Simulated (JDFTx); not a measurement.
**Geometry relaxation, with input and output: TiAl3 (part 1 of 2)**

TiAl3 (4 atoms in the cell), computed with Kohn-Sham DFT of a periodic cell, PBE with D2, PseudoDojo-SR-PBE-0.5-standard, no spin polarisation (JDFTx 1.7.0 (patched build)).

The structure derives from a Materials Project entry.

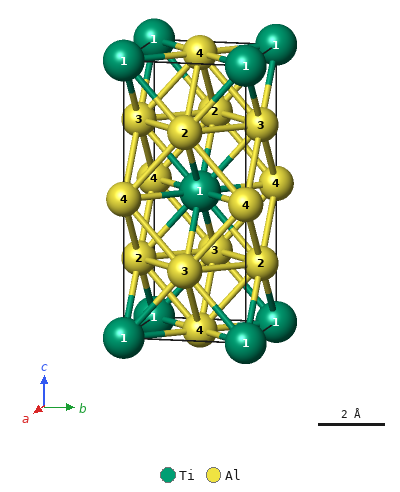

Fig. 1: The input geometry (ball-and-stick view of the cell 2 times as large as that of the calculation, set on its symmetry axes, seen slightly off an axis; atoms are numbered from 1 in the order of the input). An atom can appear more than once, as a periodic image. Near neighbours in the periodic cell (some may lie outside the picture): Ti has 12 Al at 2.70 to 2.87 Å; Al has 8 Al at 2.70 to 2.87 Å and 4 Ti at 2.70 to 2.87 Å.

**Input**
```
include TiAl3.lattice
coords-type Lattice
include TiAl3.ionpos

ion-species pseudo/Ti.upf
ion-species pseudo/Al.upf
elec-cutoff 42 336
elec-ex-corr gga-PBE
van-der-waals
kpoint-folding 6 6 6
elec-smearing Fermi 0.0018374661
elec-n-bands 17
electronic-SCF nIterations 100 energyDiffThreshold 1e-09
electronic-minimize nIterations 30 energyDiffThreshold 1e-7
forces-output-coords Cartesian
lattice-minimize nIterations 40 energyDiffThreshold 1e-6

dump-name run.$VAR
dump End Ecomponents EigStats BandEigs Kpoints Forces Stress
```

**File TiAl3.lattice**
```
lattice \
   -3.6114683927     3.6114683927     3.6114683927 \
    3.6114683927    -3.6114683927     3.6114683927 \
    8.0892916522     8.0892916522    -8.0892916522
```

**File TiAl3.ionpos**
```
ion Ti     0.0000000000     0.0000000000     0.0000000000 1
ion Al     0.2500000000     0.7500000000     0.5000000000 1
ion Al     0.7500000000     0.2500000000     0.5000000000 1
ion Al     0.5000000000     0.5000000000     0.0000000000 1
```

Hardware: 1 thread of AMD EPYC (Zen 3), 32 GiB of memory available, shared host.

Run as:
```bash
jdftx -c 1 -i TiAl3.in -o TiAl3.out
```

**Output**
```
*************** JDFTx 1.7.0 (patched build) ***************

Input parsed successfully to the following command list (including defaults):
[... the input with its defaults ...]

---------- Setting up symmetries ----------

Non-trivial transmission matrix:
[   1   0   0  ]
[   0   1   0  ]
[   1   1   1  ]
with reduced lattice vectors:
[      0.000000      7.222937      3.611468  ]
[      7.222937      0.000000      3.611468  ]
[      0.000000      0.000000     -8.089292  ]

Found 16 point-group symmetries of the bravais lattice
Found 16 space-group symmetries with basis
Applied RMS atom displacement 0 bohrs to make symmetries exact.

---------- Initializing the Grid ----------
R =
[     -3.61147      3.61147      3.61147  ]
[      3.61147     -3.61147      3.61147  ]
[      8.08929      8.08929     -8.08929  ]
unit cell volume = 422.025
G =
[ -7.66866e-18   0.869893   0.388364  ]
[   0.869893 -7.66866e-18   0.388364  ]
[   0.869893   0.869893 -8.92663e-18  ]
Minimum fftbox size, Smin = [  80  80  80  ]
Chosen fftbox size, S = [  80  80  80  ]

---------- Initializing tighter grid for wavefunction operations ----------
R =
[     -3.61147      3.61147      3.61147  ]
[      3.61147     -3.61147      3.61147  ]
[      8.08929      8.08929     -8.08929  ]
unit cell volume = 422.025
G =
[ -7.66866e-18   0.869893   0.388364  ]
[   0.869893 -7.66866e-18   0.388364  ]
[   0.869893   0.869893 -8.92663e-18  ]
Minimum fftbox size, Smin = [  56  56  56  ]
Chosen fftbox size, S = [  56  56  56  ]

---------- Exchange Correlation functional ----------
Initalized PBE GGA exchange.
Initalized PBE GGA correlation.

---------- Setting up pseudopotentials ----------
Width of ionic core gaussian charges (only for fluid interactions / plotting) set to 0

Reading pseudopotential file 'pseudo/Ti.upf':
  'Ti' pseudopotential, 'PBE' functional
  Generated using ONCVPSP code by D. R. Hamann
  12 valence electrons, 4 orbitals, 6 projectors, 1001 radial grid points, with lMax = 2
    3S    l: 0   occupation:  2.0   eigenvalue: -2.301740
    3P    l: 1   occupation:  6.0   eigenvalue: -1.428110
    3D    l: 2   occupation:  2.0   eigenvalue: -0.156511
    4S    l: 0   occupation:  2.0   eigenvalue: -0.164159
  Core radius for overlap checks: 1.61 bohrs.

Reading pseudopotential file 'pseudo/Al.upf':
  'Al' pseudopotential, 'PBE' functional
  Generated using ONCVPSP code by D. R. Hamann
  3 valence electrons, 2 orbitals, 6 projectors, 1001 radial grid points, with lMax = 2
    3S    l: 0   occupation:  2.0   eigenvalue: -0.284914
    3P    l: 1   occupation:  1.0   eigenvalue: -0.099668
  Core radius for overlap checks: 1.74 bohrs.

Initialized 2 species with 4 total atoms.

Folded 1 k-points by 6x6x6 to 216 k-points.

---------- Setting up k-points, bands, fillings ----------
Reduced to 30 k-points under symmetry.
Computing the number of bands and number of electrons
Calculating initial fillings.
nElectrons:  21.000000   nBands: 17   nStates: 30

----- Setting up reduced wavefunction bases (one per k-point) -----
average nbasis = 5487.116 , ideal nbasis = 5486.635

Initializing DFT-D2 calculator:
	Ti:  C6:  187.33 Eh-a0^6  R0: 2.952 a0
	Al:  C6:  187.16 Eh-a0^6  R0: 3.097 a0

---------- Setting up ewald sum ----------
Optimum gaussian width for ewald sums = 2.410258 bohr.
Real space sum over 1573 unit cells with max indices [  5  5  6  ]
Reciprocal space sum over 3375 terms with max indices [  7  7  7  ]

---------- Allocating electronic variables ----------
Initializing wave functions:  linear combination of atomic orbitals
Ti pseudo-atom occupations:   s ( 2 2 )  p ( 6 )  d ( 2 )
Al pseudo-atom occupations:   s ( 2 )  p ( 1 )
	FillingsUpdate:  mu: +0.427999937  nElectrons: 21.000000
LCAOMinimize: Iter:   0  F: -64.5329744500432270  |grad|_K:  4.475e-03  alpha:  1.000e+00
	FillingsUpdate:  mu: +0.353906919  nElectrons: 21.000000
LCAOMinimize: Iter:   1  F: -64.5533560978599326  |grad|_K:  1.968e-03  alpha:  2.622e-01  linmin:  3.235e-01  cgtest: -1.088e+00
LCAOMinimize: 	Bad step direction: g.d > 0.
[... 12 lines of inner loops ...]
LCAOMinimize: Iter:   6  F: -64.5592793340707800  |grad|_K:  2.047e-06  alpha:  4.131e-01  linmin: -1.877e-04  cgtest: -1.683e-02
	FillingsUpdate:  mu: +0.385495114  nElectrons: 21.000000
LCAOMinimize: Iter:   7  F: -64.5592793589657958  |grad|_K:  4.510e-07  alpha:  7.487e-01  linmin:  2.402e-04  cgtest: -2.702e-04
LCAOMinimize: Converged (|Delta F|<1.000000e-06 for 2 iters).

--------- Lattice Minimization ---------

-------- Electronic minimization -----------
Will mix electronic density at each iteration.
	FillingsUpdate:  mu: +0.385495114  nElectrons: 21.000000
	FillingsUpdate:  mu: +0.370562965  nElectrons: 21.000000
SCF: Cycle:  0   F: -64.666966263782157   dF: -1.077e-01   |Residual|: 1.020e-01   |deigs|: 2.187e-02
	FillingsUpdate:  mu: +0.350859487  nElectrons: 21.000000
SCF: Cycle:  1   F: -64.675850946612343   dF: -8.885e-03   |Residual|: 5.267e-02   |deigs|: 2.798e-02
	FillingsUpdate:  mu: +0.358836962  nElectrons: 21.000000
SCF: Cycle:  2   F: -64.685816325428689   dF: -9.965e-03   |Residual|: 2.385e-02   |deigs|: 1.071e-02
	FillingsUpdate:  mu: +0.356276898  nElectrons: 21.000000
SCF: Cycle:  3   F: -64.686112618866090   dF: -2.963e-04   |Residual|: 7.132e-03   |deigs|: 4.525e-03
	FillingsUpdate:  mu: +0.357245787  nElectrons: 21.000000
SCF: Cycle:  4   F: -64.686195998589881   dF: -8.338e-05   |Residual|: 2.215e-03   |deigs|: 1.578e-03
	FillingsUpdate:  mu: +0.356948538  nElectrons: 21.000000
SCF: Cycle:  5   F: -64.686211530551205   dF: -1.553e-05   |Residual|: 3.472e-04   |deigs|: 4.848e-04
	FillingsUpdate:  mu: +0.356911961  nElectrons: 21.000000
SCF: Cycle:  6   F: -64.686212363404195   dF: -8.329e-07   |Residual|: 1.897e-04   |deigs|: 1.146e-04
	FillingsUpdate:  mu: +0.356925772  nElectrons: 21.000000
SCF: Cycle:  7   F: -64.686212952744029   dF: -5.893e-07   |Residual|: 5.991e-05   |deigs|: 1.151e-04
	FillingsUpdate:  mu: +0.356926975  nElectrons: 21.000000
SCF: Cycle:  8   F: -64.686213150019711   dF: -1.973e-07   |Residual|: 3.238e-05   |deigs|: 9.365e-05
	FillingsUpdate:  mu: +0.356927309  nElectrons: 21.000000
SCF: Cycle:  9   F: -64.686213243497420   dF: -9.348e-08   |Residual|: 5.168e-05   |deigs|: 7.041e-05
	FillingsUpdate:  mu: +0.356928744  nElectrons: 21.000000
SCF: Cycle: 10   F: -64.686213280678999   dF: -3.718e-08   |Residual|: 3.440e-05   |deigs|: 7.472e-05
	FillingsUpdate:  mu: +0.356928431  nElectrons: 21.000000
SCF: Cycle: 11   F: -64.686213296367242   dF: -1.569e-08   |Residual|: 2.682e-05   |deigs|: 5.774e-05
	FillingsUpdate:  mu: +0.356928506  nElectrons: 21.000000
SCF: Cycle: 12   F: -64.686213302350666   dF: -5.983e-09   |Residual|: 2.997e-05   |deigs|: 8.771e-05
	FillingsUpdate:  mu: +0.356928463  nElectrons: 21.000000
SCF: Cycle: 13   F: -64.686213304624758   dF: -2.274e-09   |Residual|: 3.062e-05   |deigs|: 6.157e-05
	FillingsUpdate:  mu: +0.356928492  nElectrons: 21.000000
SCF: Cycle: 14   F: -64.686213305515594   dF: -8.908e-10   |Residual|: 3.140e-05   |deigs|: 1.079e-04
	FillingsUpdate:  mu: +0.356928103  nElectrons: 21.000000
SCF: Cycle: 15   F: -64.686213305853641   dF: -3.380e-10   |Residual|: 3.322e-05   |deigs|: 8.435e-05
SCF: Converged (|Delta E|<1.000000e-09 for 2 iters).

Setting wave functions to eigenvectors of Hamiltonian
# Lattice vectors:
R =
[     -3.61147      3.61147      3.61147  ]
[      3.61147     -3.61147      3.61147  ]
[      8.08929      8.08929     -8.08929  ]
unit cell volume = 422.025

# Strain tensor in Cartesian coordinates:
[            0            0            0  ]
[            0            0            0  ]
[            0            0            0  ]

# Stress tensor in Cartesian coordinates [Eh/a0^3]:
[  1.92746e-05            0            0  ]
[            0  1.92746e-05            0  ]
[            0            0 -5.17137e-05  ]

# Ionic positions in lattice coordinates:
ion Ti   0.000000000000000   0.000000000000000   0.000000000000000 1
ion Al   0.250000000000000   0.750000000000000   0.500000000000000 1
ion Al   0.750000000000000   0.250000000000000   0.500000000000000 1
ion Al   0.500000000000000   0.500000000000000   0.000000000000000 1

# Forces in Cartesian coordinates:
force Ti  -0.000000000000000  -0.000000000000000  -0.000000000000000 1
force Al  -0.000000000000000  -0.000000000000000   0.000000000000000 1
force Al   0.000000000000000   0.000000000000000  -0.000000000000000 1
force Al  -0.000000000000000   0.000000000000000   0.000000000000000 1

# Energy components:
   Eewald =      -42.8273203075914637
       EH =       19.0551328905587880
     Eloc =      -58.4833616672749912
      Enl =        1.6804480666365773
     EvdW =       -0.0418642924445448
      Exc =      -12.0651436449380949
 Exc_core =        1.7226303986246889
       KE =       26.2737017628688250
-------------------------------------
     Etot =      -64.6857767935602084
       TS =        0.0004365122934354
-------------------------------------
        F =      -64.6862133058536415

LatticeMinimize: Iter:   0  F: -64.686213305853641  |grad|_K:  3.289e-03

#--- Lowdin population analysis ---
# oxidation-state Ti +0.508
# oxidation-state Al -0.135 -0.135 -0.093

-------- Electronic minimization -----------
Will mix electronic density at each iteration.
	FillingsUpdate:  mu: +0.356928103  nElectrons: 21.000000
	FillingsUpdate:  mu: +0.356870215  nElectrons: 21.000000
SCF: Cycle:  0   F: -64.686223753574140   dF: -1.464e-06   |Residual|: 1.416e-04   |deigs|: 2.324e-05
	FillingsUpdate:  mu: +0.356896593  nElectrons: 21.000000
SCF: Cycle:  1   F: -64.686223842360164   dF: -8.879e-08   |Residual|: 8.647e-05   |deigs|: 3.936e-05
	FillingsUpdate:  mu: +0.356885896  nElectrons: 21.000000
SCF: Cycle:  2   F: -64.686223867298978   dF: -2.494e-08   |Residual|: 3.450e-05   |deigs|: 2.093e-05
	FillingsUpdate:  mu: +0.356886355  nElectrons: 21.000000
SCF: Cycle:  3   F: -64.686223870171872   dF: -2.873e-09   |Residual|: 4.126e-06   |deigs|: 1.345e-05
	FillingsUpdate:  mu: +0.356886513  nElectrons: 21.000000
SCF: Cycle:  4   F: -64.686223871264303   dF: -1.092e-09   |Residual|: 2.820e-06   |deigs|: 1.621e-05
	FillingsUpdate:  mu: +0.356886573  nElectrons: 21.000000
SCF: Cycle:  5   F: -64.686223871699582   dF: -4.353e-10   |Residual|: 2.051e-06   |deigs|: 1.542e-05
	FillingsUpdate:  mu: +0.356886287  nElectrons: 21.000000
SCF: Cycle:  6   F: -64.686223871869402   dF: -1.698e-10   |Residual|: 1.362e-06   |deigs|: 1.265e-05
SCF: Converged (|Delta E|<1.000000e-09 for 2 iters).

Setting wave functions to eigenvectors of Hamiltonian
LatticeMinimize: 	Wolfe criterion not satisfied: alpha: 1  (E-E0)/|gdotd0|: -0.976727  gdotd/gdotd0: 0.953648 (taking cubic step)

-------- Electronic minimization -----------
Will mix electronic density at each iteration.
	FillingsUpdate:  mu: +0.356886287  nElectrons: 21.000000
	FillingsUpdate:  mu: +0.356767314  nElectrons: 21.000000
SCF: Cycle:  0   F: -64.686243075468681   dF: -5.886e-06   |Residual|: 3.049e-04   |deigs|: 7.711e-06
	FillingsUpdate:  mu: +0.356826194  nElectrons: 21.000000
SCF: Cycle:  1   F: -64.686243378807006   dF: -3.033e-07   |Residual|: 1.908e-04   |deigs|: 8.137e-05
	FillingsUpdate:  mu: +0.356802218  nElectrons: 21.000000
SCF: Cycle:  2   F: -64.686243489871032   dF: -1.111e-07   |Residual|: 6.967e-05   |deigs|: 3.477e-05
	FillingsUpdate:  mu: +0.356802026  nElectrons: 21.000000
SCF: Cycle:  3   F: -64.686243499978190   dF: -1.011e-08   |Residual|: 9.996e-06   |deigs|: 7.145e-06
	FillingsUpdate:  mu: +0.356802759  nElectrons: 21.000000
SCF: Cycle:  4   F: -64.686243504894009   dF: -4.916e-09   |Residual|: 6.458e-06   |deigs|: 1.655e-05
	FillingsUpdate:  mu: +0.356802846  nElectrons: 21.000000
SCF: Cycle:  5   F: -64.686243506388919   dF: -1.495e-09   |Residual|: 4.344e-06   |deigs|: 1.970e-05
	FillingsUpdate:  mu: +0.356802504  nElectrons: 21.000000
SCF: Cycle:  6   F: -64.686243507106113   dF: -7.172e-10   |Residual|: 2.663e-06   |deigs|: 1.831e-05
	FillingsUpdate:  mu: +0.356802358  nElectrons: 21.000000
SCF: Cycle:  7   F: -64.686243507360444   dF: -2.543e-10   |Residual|: 1.939e-06   |deigs|: 9.059e-06
SCF: Converged (|Delta E|<1.000000e-09 for 2 iters).

Setting wave functions to eigenvectors of Hamiltonian
# Lattice vectors:
R =
[      -3.6099       3.6099       3.6099  ]
[       3.6099      -3.6099       3.6099  ]
[      8.09871      8.09871     -8.09871  ]
unit cell volume = 422.15

# Strain tensor in Cartesian coordinates:
[ -0.000433689            0            0  ]
[            0 -0.000433689            0  ]
[            0            0     0.001164  ]

# Stress tensor in Cartesian coordinates [Eh/a0^3]:
[  1.65835e-05            0            0  ]
[            0  1.65835e-05            0  ]
[            0            0 -4.45644e-05  ]

# Ionic positions in lattice coordinates:
ion Ti  -0.000000000000000  -0.000000000000000  -0.000000000000000 1
ion Al   0.250000000000000   0.750000000000000   0.500000000000000 1
ion Al   0.750000000000000   0.250000000000000   0.500000000000000 1
ion Al   0.500000000000000   0.500000000000000  -0.000000000000000 1

# Forces in Cartesian coordinates:
force Ti   0.000000000000000   0.000000000000000   0.000000000000000 1
force Al   0.000000000000000  -0.000000000000000   0.000000000000000 1
force Al   0.000000000000000   0.000000000000000   0.000000000000000 1
force Al   0.000000000000000  -0.000000000000000  -0.000000000000000 1

# Energy components:
   Eewald =      -42.8199841157106675
       EH =       19.0595458730749989
     Eloc =      -58.4946007211670604
      Enl =        1.6803902546731686
     EvdW =       -0.0418866583898120
      Exc =      -12.0648061482478717
 Exc_core =        1.7226303968340142
       KE =       26.2729005738079771
-------------------------------------
     Etot =      -64.6858105451252499
       TS =        0.0004329622352007
-------------------------------------
        F =      -64.6862435073604445

LatticeMinimize: Iter:   1  F: -64.686243507360444  |grad|_K:  2.834e-03  alpha:  3.000e+00  linmin: -1.000e+00

#--- Lowdin population analysis ---
# oxidation-state Ti +0.508
# oxidation-state Al -0.135 -0.135 -0.093
```
